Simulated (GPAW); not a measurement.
Two runs on TePb (Fm-3m).

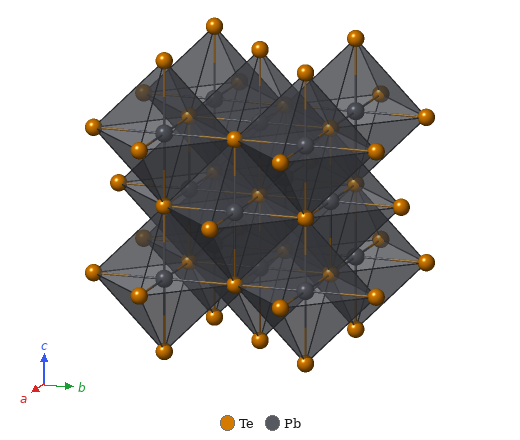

The structure (tellurium orange, lead dark grey). Some periodic images of atoms are drawn too.

```
Te Pb
1.0
     0.00000    3.23100    3.23100
     3.23100    0.00000    3.23100
     3.23100    3.23100    0.00000
Te Pb
1 1
Direct
  0.50000 0.50000 0.50000
  0.00000 0.00000 0.00000
```

The cell and positions come from the Crystallography Open Database and are kept as given unless a step says otherwise. Spin-orbit coupling is left out unless a run names it.

The first (GPAW, G0W0 on PBE, PAW, 4×4×4 mesh, 281 bands, screening to 150 eV, Godby-Needs plasmon pole) moved the gap on the mesh from 0.69 eV to 0.84 eV.

Question: What gap does the second give (GPAW, G0W0 with rALDA vertex on PBE, PAW, 4×4×4 mesh, 130 bands, screening to 90 eV, Godby-Needs plasmon pole)?

0.83 eV, that is −0.01 eV from the first. 

These stock PAW sets were not made for GW; the filled d or f shell of Te lies in the frozen core, which bears on start and correction.

In the G0W0 with rALDA vertex run levels were corrected at 2 k points alone, so a gap called «on the mesh» is the least over those, and an edge elsewhere would be missed.

Wall times in the study that this comes from, which may hold more runs than are used here (GPAW, PBE, TePb, 2 atoms, k-mesh 4×4×4, cutoff 450 eV), all on 4 MPI ranks of Intel Xeon 6975P-C (Granite Rapids), shared host:

| run | bands | screening cutoff | frequencies | wall time |
| --- | --- | --- | --- | --- |
| states at fixed density | 291 | – | – | 6.8 s |
| GW | 281 | 150 eV | plasmon pole | 11 min |
| GW | 130 | 90 eV | plasmon pole | 97 s |

Each time is that of one step. Some steps read the files of earlier runs, which need not all be listed here.

[Paths, hosts, dates, memory and timing lines, banners, echoed tables and standing remarks are left out of the program output.]

[Logs are printed without paths, hosts, clocks, repeated set-up lines and the standing remarks that a program may print on its own settings, such as how far it seeks lower states.]

[Runs of the session that timed out or met a known fault of the program may be left out.]

[Hosts, paths, dates, database ids (printed as entryN), source tags and the programs' standing remarks are cut or masked in the printed files.]
